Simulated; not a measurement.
## Molecular dynamics of C₂H₉FO₅W (part 1 of 3)

C₂H₉FO₅W, SMILES C[O][W]([OH])([OH])([OH])([F])[O]C, computed with RKS revPBE/def2-SVP.

The geometry comes from this level: PBE0-D4/def2-TZVP. Figures and captions count atoms from 1; the log counts them from 0 in places.

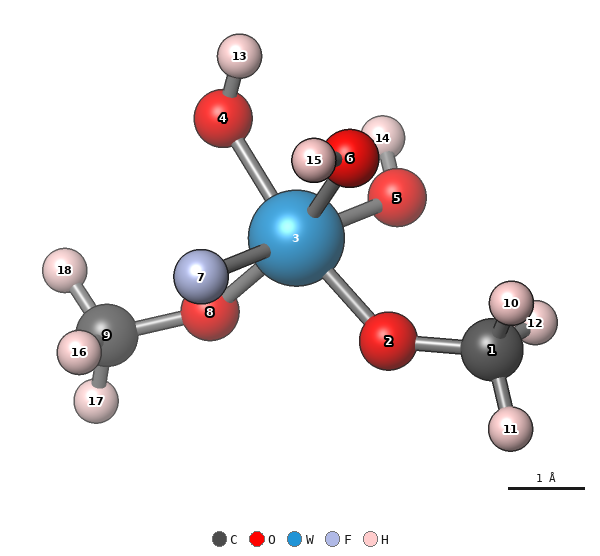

Fig. 1: The structure as given in the input (ball-and-stick view, seen at a tilt; atoms are numbered from 1 in the order of the input). Sticks mark near contacts. Bond lengths as drawn: C–H 1.09 to 1.10 Å, C–O 1.39 to 1.40 Å, F–W 1.93 Å, H–O 0.96 Å and O–W 1.85 to 1.92 Å.

**Input**
```yaml
crystal:
  periodic: [false, false, false]
  atoms:
    - {symbol: C, position_ang: [2.602227, 0.502061, -1.058926]}
    - {symbol: O, position_ang: [1.569697, -0.057858, -0.307639]}
    - {symbol: W, position_ang: [-0.228962, 0.273331, 0.001264]}
    - {symbol: O, position_ang: [-2.093481, 0.743878, -0.033422]}
    - {symbol: O, position_ang: [-0.298328, 0.360065, -1.908243]}
    - {symbol: O, position_ang: [0.123542, 2.139806, 0.243404]}
    - {symbol: F, position_ang: [-0.088648, 0.293339, 1.922685]}
    - {symbol: O, position_ang: [-0.756051, -1.476513, 0.280221]}
    - {symbol: C, position_ang: [-1.413360, -2.209308, 1.271052]}
    - {symbol: H, position_ang: [2.726917, 1.555314, -0.785805]}
    - {symbol: H, position_ang: [3.527876, -0.043360, -0.864245]}
    - {symbol: H, position_ang: [2.351186, 0.437181, -2.121938]}
    - {symbol: H, position_ang: [-2.311785, 1.677918, -0.064780]}
    - {symbol: H, position_ang: [-1.156397, 0.542110, -2.298376]}
    - {symbol: H, position_ang: [0.202928, 2.457803, 1.145951]}
    - {symbol: H, position_ang: [-1.061497, -1.892103, 2.256585]}
    - {symbol: H, position_ang: [-1.205395, -3.271113, 1.124219]}
    - {symbol: H, position_ang: [-2.490490, -2.032551, 1.197994]}
basis:
  gaussian: {orbitals: def2-SVP}
hamiltonian: {xc: {name: revPBE}}
md: {timestep: 0.5 fs, n_steps: 30, ensemble: nvt_nose_hoover, temperature: 1500, initial_velocities: maxwell_boltzmann, seed: 628}
```

Run as:
```bash
dft run in.yaml --threads 4 --pin off --events-out ev --progress --plain --max-ram 46080MiB --backend cuda --devices 0, --max-vram 37GiB
```

**What the program printed**
```
Functional definition: revPBE
  name "revPBE"
  cite "Zhang & Yang, Phys. Rev. Lett. 80, 890 (1998) doi:10.1103/PhysRevLett.80.890"
  cite "Perdew, Burke & Ernzerhof, Phys. Rev. Lett. 77, 3865 (1996) doi:10.1103/PhysRevLett.77.3865"
  parameter kappa = 1.245
  parameter beta = 0.06672455060314922
  exchange = pbe_x(kappa = kappa, mu = beta*pi^2/3)
  correlation = pbe_c(beta = beta)
2008 factors; their error is unknown
mean field evaluation 1: about -16960.6458 eV, gradient 1.2e2 eV
mean field evaluation 2: about -16723.1283 eV, gradient 3.4e2 eV
mean field evaluation 4: about -16987.4610 eV, gradient 3.7e1 eV
mean field evaluation 8: about -16989.9634 eV, gradient 1.4e0 eV
mean field evaluation 16: about -16989.8821 eV, gradient 1.6e-2 eV
mean field -16989.88208189 eV, -624.3666503539 hartree, gradient 2.9e-5 eV, S^2 0.000000; 0 other end points of the search recorded, 0 dependent functions left out
the calculation of the forces begins
reference -16989.88217159 eV, -624.3666536500 hartree; 42, 42 occupied and 147, 147 virtual orbitals, 2008 factors
md step     0: t =     0.00 fs  T =  1500.0 K  F+E_penalty+E_count = -16989.88208189 eV  E_kin = 3.102240 eV  conserved = -16986.77984192 eV  (37 SCF iters)
these checks for a lower state are left out or cut short: starts, cluster_reference, orbital_swaps, neighbouring_geometries, increment
2008 factors; their error is unknown
mean field evaluation 32: about -16989.8463 eV, gradient 9.7e-6 eV
mean field -16989.84634423 eV, -624.3653370189 hartree, gradient 9.7e-6 eV, S^2 0.000000; 0 other end points of the search recorded, 0 dependent functions left out
the calculation of the forces begins
reference -16989.84643379 eV, -624.3653403101 hartree; 42, 42 occupied and 147, 147 virtual orbitals, 2008 factors
md step     1: t =     0.50 fs  T =  1482.9 K  F+E_penalty+E_count = -16989.84634423 eV  E_kin = 3.066909 eV  conserved = -16986.77943591 eV  (35 SCF iters)
[... from here on the SCF iterations and repeated set-up lines of each step are left out, up to the last step ...]
md step     2: t =     1.00 fs  T =  1429.2 K  F+E_penalty+E_count = -16989.73346827 eV  E_kin = 2.955901 eV  conserved = -16986.77756983 eV  (35 SCF iters)
md step     3: t =     1.50 fs  T =  1352.6 K  F+E_penalty+E_count = -16989.57264535 eV  E_kin = 2.797446 eV  conserved = -16986.77521088 eV  (35 SCF iters)
md step     4: t =     2.00 fs  T =  1270.5 K  F+E_penalty+E_count = -16989.40090417 eV  E_kin = 2.627555 eV  conserved = -16986.77338315 eV  (34 SCF iters)
md step     5: t =     2.50 fs  T =  1196.7 K  F+E_penalty+E_count = -16989.24747459 eV  E_kin = 2.474894 eV  conserved = -16986.77265457 eV  (35 SCF iters)
md step     6: t =     3.00 fs  T =  1137.3 K  F+E_penalty+E_count = -16989.12493253 eV  E_kin = 2.352181 eV  conserved = -16986.77288802 eV  (35 SCF iters)
md step     7: t =     3.50 fs  T =  1091.5 K  F+E_penalty+E_count = -16989.03069826 eV  E_kin = 2.257400 eV  conserved = -16986.77352167 eV  (35 SCF iters)
md step     8: t =     4.00 fs  T =  1054.7 K  F+E_penalty+E_count = -16988.95500902 eV  E_kin = 2.181247 eV  conserved = -16986.77409920 eV  (35 SCF iters)
md step     9: t =     4.50 fs  T =  1022.1 K  F+E_penalty+E_count = -16988.88791498 eV  E_kin = 2.113882 eV  conserved = -16986.77451288 eV  (36 SCF iters)
md step    10: t =     5.00 fs  T =   990.0 K  F+E_penalty+E_count = -16988.82162633 eV  E_kin = 2.047461 eV  conserved = -16986.77481584 eV  (35 SCF iters)
md step    11: t =     5.50 fs  T =   955.7 K  F+E_penalty+E_count = -16988.75055594 eV  E_kin = 1.976516 eV  conserved = -16986.77489076 eV  (35 SCF iters)
md step    12: t =     6.00 fs  T =   918.9 K  F+E_penalty+E_count = -16988.67362138 eV  E_kin = 1.900370 eV  conserved = -16986.77432954 eV  (36 SCF iters)
md step    13: t =     6.50 fs  T =   884.2 K  F+E_penalty+E_count = -16988.60011650 eV  E_kin = 1.828624 eV  conserved = -16986.77282555 eV  (36 SCF iters)
md step    14: t =     7.00 fs  T =   862.5 K  F+E_penalty+E_count = -16988.55316774 eV  E_kin = 1.783865 eV  conserved = -16986.77092011 eV  (35 SCF iters)
md step    15: t =     7.50 fs  T =   866.8 K  F+E_penalty+E_count = -16988.56082121 eV  E_kin = 1.792737 eV  conserved = -16986.77002101 eV  (35 SCF iters)
md step    16: t =     8.00 fs  T =   902.8 K  F+E_penalty+E_count = -16988.63579481 eV  E_kin = 1.867100 eV  conserved = -16986.77099741 eV  (36 SCF iters)
md step    17: t =     8.50 fs  T =   963.6 K  F+E_penalty+E_count = -16988.76335652 eV  E_kin = 1.992965 eV  conserved = -16986.77311795 eV  (35 SCF iters)
md step    18: t =     9.00 fs  T =  1034.5 K  F+E_penalty+E_count = -16988.91130233 eV  E_kin = 2.139470 eV  conserved = -16986.77504901 eV  (35 SCF iters)
md step    19: t =     9.50 fs  T =  1100.8 K  F+E_penalty+E_count = -16989.04906618 eV  E_kin = 2.276615 eV  conserved = -16986.77622772 eV  (36 SCF iters)
md step    20: t =    10.00 fs  T =  1153.0 K  F+E_penalty+E_count = -16989.15701867 eV  E_kin = 2.384574 eV  conserved = -16986.77684220 eV  (38 SCF iters)
md step    21: t =    10.50 fs  T =  1186.0 K  F+E_penalty+E_count = -16989.22488914 eV  E_kin = 2.452832 eV  conserved = -16986.77712834 eV  (37 SCF iters)
md step    22: t =    11.00 fs  T =  1197.9 K  F+E_penalty+E_count = -16989.24861375 eV  E_kin = 2.477353 eV  conserved = -16986.77704471 eV  (36 SCF iters)
md step    23: t =    11.50 fs  T =  1189.8 K  F+E_penalty+E_count = -16989.23060978 eV  E_kin = 2.460713 eV  conserved = -16986.77641988 eV  (36 SCF iters)
md step    24: t =    12.00 fs  T =  1167.1 K  F+E_penalty+E_count = -16989.18171356 eV  E_kin = 2.413731 eV  conserved = -16986.77526083 eV  (35 SCF iters)
md step    25: t =    12.50 fs  T =  1138.5 K  F+E_penalty+E_count = -16989.12047575 eV  E_kin = 2.354570 eV  conserved = -16986.77394978 eV  (35 SCF iters)
md step    26: t =    13.00 fs  T =  1113.4 K  F+E_penalty+E_count = -16989.06702232 eV  E_kin = 2.302670 eV  conserved = -16986.77317313 eV  (36 SCF iters)
md step    27: t =    13.50 fs  T =  1097.1 K  F+E_penalty+E_count = -16989.03277790 eV  E_kin = 2.268882 eV  conserved = -16986.77350934 eV  (36 SCF iters)
md step    28: t =    14.00 fs  T =  1086.8 K  F+E_penalty+E_count = -16989.01218295 eV  E_kin = 2.247705 eV  conserved = -16986.77490426 eV  (35 SCF iters)
md step    29: t =    14.50 fs  T =  1072.8 K  F+E_penalty+E_count = -16988.98392508 eV  E_kin = 2.218686 eV  conserved = -16986.77650175 eV  (35 SCF iters)
these checks for a lower state are left out or cut short: starts, cluster_reference, orbital_swaps, neighbouring_geometries, increment
2008 factors; their error is unknown
mean field evaluation 256: about -16988.9869 eV, gradient 8.3e0 eV
mean field -16988.92392773 eV, -624.3314388379 hartree, gradient 9.8e-6 eV, S^2 0.000000; 0 other end points of the search recorded, 0 dependent functions left out
the calculation of the forces begins
reference -16988.92401729 eV, -624.3314421292 hartree; 42, 42 occupied and 147, 147 virtual orbitals, 2008 factors
2008 factors; their error is unknown
mean field evaluation 288: about -16988.9239 eV, gradient 4.9e-5 eV
mean field -16988.92392773 eV, -624.3314388379 hartree, gradient 9.8e-6 eV, S^2 0.000000; 1 other end points of the search recorded, 0 dependent functions left out
the calculation of the forces begins
reference -16988.92401729 eV, -624.3314421292 hartree; 42, 42 occupied and 147, 147 virtual orbitals, 2008 factors
md step    30: t =    15.00 fs  T =  1043.9 K  F+E_penalty+E_count = -16988.92392773 eV  E_kin = 2.158960 eV  conserved = -16986.77708138 eV  (38 SCF iters)
```

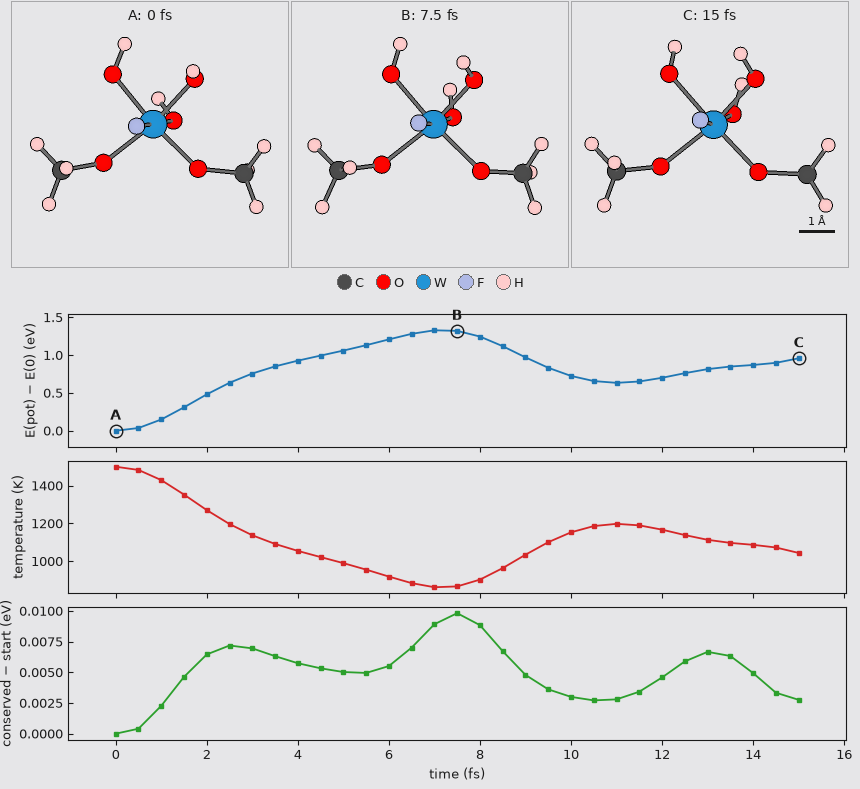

Fig. 2: Frames of the molecular dynamics (ball-and-stick, seen on its broad side) above the curves, on which the letters mark them. The trajectory kept here has 31 frames over 15 fs. The temperature starts at 1500 K, ranges from 863 to 1500 K and averages 1082 K over the second half. The potential energy ends 0.958 eV above its first value. The conserved quantity stays within 0.0098 eV. After an unweighted best fit of the last frame on the first, the root-mean-square displacement is 0.34 Å, and H14 has moved furthest (0.88 Å).

```
Total energy: -16988.92401729 eV, -624.3314421292 hartree
Atom 0 at     2.694203     0.522140    -1.076401 Å, force    -0.792319     0.030571     0.020236 eV/Å
Atom 1 at     1.657169    -0.120519    -0.220196 Å, force     1.058423     1.215565    -1.348860 eV/Å
Atom 2 at    -0.207852     0.265958     0.008935 Å, force    -1.211080    -2.768298     0.199994 eV/Å
Atom 3 at    -2.132722     0.735020     0.178382 Å, force     0.261763     0.031159    -0.221759 eV/Å
Atom 4 at    -0.425680     0.500448    -1.903017 Å, force     0.669814    -1.292530     0.530373 eV/Å
Atom 5 at     0.091716     2.111473     0.046054 Å, force    -0.474715     2.513649     0.884684 eV/Å
Atom 6 at    -0.084594     0.504822     1.943148 Å, force    -0.134385    -0.655889    -0.590808 eV/Å
Atom 7 at    -0.791929    -1.632330     0.198314 Å, force     0.096122     1.265755     1.304671 eV/Å
Atom 8 at    -1.559133    -2.337781     1.175003 Å, force    -0.013380     2.309581     1.930955 eV/Å
Atom 9 at     2.793156     1.635697    -0.873166 Å, force    -0.566094    -0.671710     0.008992 eV/Å
Atom 10 at     3.731636     0.138017    -0.905235 Å, force    -0.561596    -0.490092     0.154879 eV/Å
Atom 11 at     2.388484     0.365417    -2.165587 Å, force     0.281389     0.124943     0.904232 eV/Å
Atom 12 at    -2.599739     1.370557    -0.401684 Å, force     0.135020    -0.231129     0.217038 eV/Å
Atom 13 at    -0.789730     1.301532    -2.272413 Å, force    -0.319319     0.788065    -0.416555 eV/Å
Atom 14 at    -0.521600     2.566279     0.694721 Å, force     0.952399    -0.277535    -0.609564 eV/Å
Atom 15 at    -1.445561    -1.970062     2.288973 Å, force     0.824451    -0.068603    -1.448658 eV/Å
Atom 16 at    -1.282254    -3.368000     1.230412 Å, force     0.094088    -1.466208    -0.434059 eV/Å
Atom 17 at    -2.646161    -2.128181     1.161398 Å, force    -0.300581    -0.357294    -1.085793 eV/Å
Dipole moment:    -0.086727     0.435354    -0.402552 e Å
```

**Trajectory as extended XYZ (Å, eV, eV/Å), 26 of the 31 frames kept, from step=0 to step=30**
```
18
Properties=species:S:1:pos:R:3:forces:R:3 step=0 time_fs=0.0 energy=-16989.88208 temperature=1500.0
C     2.6022    0.5021   -1.0589   -0.0411  -0.1426   0.1395
O     1.5697   -0.0579   -0.3076    0.8584  -0.3353  -0.0069
W    -0.2290    0.2733    0.0013   -0.1682   0.1585   0.0770
O    -2.0935    0.7439   -0.0334   -0.6846  -0.4293   0.0005
O    -0.2983    0.3601   -1.9082    0.5328  -0.0819  -0.6481
O     0.1235    2.1398    0.2434    0.1071   0.6721  -0.5479
F    -0.0886    0.2933    1.9227    0.0497   0.0517   0.8407
O    -0.7561   -1.4765    0.2802   -0.1683  -0.9406  -0.0999
C    -1.4134   -2.2093    1.2711    0.1010  -0.0086  -0.1732
H     2.7269    1.5553   -0.7858    0.1153   0.5938   0.1142
H     3.5279   -0.0434   -0.8642    0.5721  -0.2722   0.0652
H     2.3512    0.4372   -2.1219   -0.0788  -0.0101  -0.6037
H    -2.3118    1.6779   -0.0648   -0.2380   0.7340  -0.0325
H    -1.1564    0.5421   -2.2984   -0.6540   0.1433  -0.3642
H     0.2029    2.4578    1.1460    0.0752   0.2948   0.6957
H    -1.0615   -1.8921    2.2566    0.1596   0.1393   0.5700
H    -1.2054   -3.2711    1.1242    0.0776  -0.6275  -0.0313
H    -2.4905   -2.0326    1.1980   -0.6157   0.0606   0.0048
18
Properties=species:S:1:pos:R:3:forces:R:3 step=1 time_fs=0.5 energy=-16989.84634 temperature=1482.9
C     2.5974    0.4989   -1.0560    0.3117   0.1994  -0.1204
O     1.5806   -0.0566   -0.3080    0.1107  -0.5333   0.2207
W    -0.2283    0.2736    0.0016   -0.0875  -0.2251   0.0163
O    -2.0933    0.7429   -0.0261   -0.7282  -0.2723  -0.0006
O    -0.3011    0.3640   -1.9055   -0.4756   0.1779  -1.1694
O     0.1218    2.1334    0.2357    0.1594   0.8044  -0.6634
F    -0.0885    0.3008    1.9223    0.0479   0.0205   0.8476
O    -0.7580   -1.4819    0.2776   -0.0822  -0.8036  -0.1700
C    -1.4202   -2.2154    1.2699    0.6680   0.8822   0.1203
H     2.7135    1.5597   -0.7780    0.1830   0.3809   0.0118
H     3.5196   -0.0527   -0.8547    0.6193  -0.1684   0.0164
H     2.3589    0.4370   -2.1290   -0.0661  -0.0072  -0.4001
H    -2.3254    1.6761   -0.0808   -0.1814   0.5468  -0.0227
H    -1.1718    0.5814   -2.3090    0.4020  -0.1214   0.1376
H     0.1704    2.4565    1.1354    0.0789   0.3751   0.8492
H    -1.0402   -1.8795    2.2514   -0.1637  -0.0417   0.3020
H    -1.2245   -3.2566    1.1250    0.3310  -1.4454  -0.1150
H    -2.4817   -2.0488    1.1672   -1.1270   0.2310   0.1396
18
Properties=species:S:1:pos:R:3:forces:R:3 step=2 time_fs=1.0 energy=-16989.73347 temperature=1429.2
C     2.5925    0.4957   -1.0530    0.7326   0.5480  -0.4134
O     1.5915   -0.0553   -0.3083   -0.6507  -0.7489   0.4693
W    -0.2275    0.2738    0.0019   -0.0236  -0.5972  -0.0433
O    -2.0933    0.7420   -0.0188   -0.8000  -0.0197  -0.0172
O    -0.3040    0.3680   -1.9030   -1.2959   0.4542  -1.6128
O     0.1201    2.1271    0.2279    0.2257   1.0009  -0.6137
F    -0.0884    0.3083    1.9220    0.0460  -0.0121   0.8522
O    -0.7599   -1.4874    0.2749    0.0026  -0.6760  -0.2300
C    -1.4270   -2.2214    1.2688    1.1702   1.7539   0.4134
H     2.7005    1.5650   -0.7702    0.2494   0.1550  -0.0955
H     3.5128   -0.0624   -0.8451    0.6286  -0.0418  -0.0441
H     2.3665    0.4369   -2.1370   -0.0523  -0.0042  -0.1705
H    -2.3395    1.6756   -0.0968   -0.0933   0.2623   0.0034
H    -1.1862    0.6203   -2.3193    1.2688  -0.4053   0.5648
H     0.1380    2.4560    1.1270    0.0692   0.3940   0.8352
H    -1.0193   -1.8669    2.2470   -0.4927  -0.2301   0.0381
H    -1.2429   -3.2456    1.1255    0.5685  -2.2172  -0.1909
H    -2.4755   -2.0646    1.1367   -1.5530   0.3839   0.2549
```

The run behind this (18 atoms in its input) took 47 s of wall time on one NVIDIA H100 GPU, with 4 threads of AMD EPYC 7R13. The host and GPU were shared with other jobs. The program was a development build.
